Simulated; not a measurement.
# How far exchange reaches in EuCuAs

EuCuAs (space group P6₃/mmc, No. 194), a = 4.199 Å and c = 8.334 Å. The couplings belong to the ferromagnetic state, calculated with the PBE+U functional (a plane-wave cutoff of 420 eV and 8 × 8 × 4 k-points), with U = 6 eV on Eu f; the moments are 6.91 μB on Eu, counted near the atoms alone. They come from small turns of the moments, whose directions were held while everything else could respond. Energies follow E = −Σ J(ij) e(i)·e(j) over all i ≠ j (each pair enters twice) with unit vectors e; J > 0 favours parallel moments.

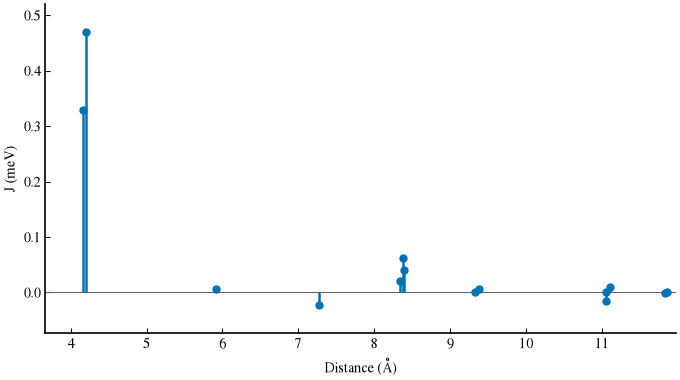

The couplings that matter, and how the neighbours point in this state:

| distance (Å) | parallel neighbours | antiparallel neighbours | J (meV) |
| --- | --- | --- | --- |
| 4.17 | 2 | 0 | 0.33 |
| 4.20 | 6 | 0 | 0.47 |
| 7.27 | 6 | 0 | −0.02 |
| 8.33 | 2 | 0 | 0.02 |
| 8.38 | 12 | 0 | 0.06 |
| 8.40 | 6 | 0 | 0.04 |
| 11.06 | 12 | 0 | −0.01 |
| 11.11 | 12 | 0 | 0.01 |

**What is the strongest coupling?** The strongest coupling, 0.47 meV, joins Eu–Eu pairs 4.20 Å apart (6 neighbours) and favours parallel moments.

**Add up the couplings of one atom, with a plus sign for parallel and a minus sign for antiparallel neighbours. Which ordering temperature does mean-field theory give?** The sum is 4.36 meV. Mean-field theory for classical spins gives T = 2 × 4.36 meV / (3 k_B) = 34 K. Couplings too weak for the table change this by about five percent, and fluctuations bring the real transition of such a model lower.

As a check, the couplings were set against total energies of other collinear orders: the costliest of the four lies 5.36 meV a magnetic atom above this state in self-consistent runs, and 5.66 meV by the couplings. The real crystal takes a spiral order below about 14.5 K (arXiv:2305.00295); these couplings favour a collinear order instead. The cell is a computed one from the Materials Project, not a measured one.

Wall times of the underlying runs (PBE+U, spin-polarised, EuCuAs, cutoff 420 eV), all on 4 threads of Arm Neoverse V2, shared host:

| run | atoms | k-mesh | runs | wall time |
| --- | --- | --- | --- | --- |
| SCF | 6 | 8×8×4 | 1 | 17 s |
| SCF | 12 | 8×4×4 | 2 | 37 to 38 s each |
| SCF | 12 | 8×8×2 | 1 | 41 s |
| SCF, exchange couplings and bands, from a saved state | 6 | 8×8×4 | 1 | 10 min |

Each time is that of one step. Some steps read the files of earlier runs, which need not all be listed here.
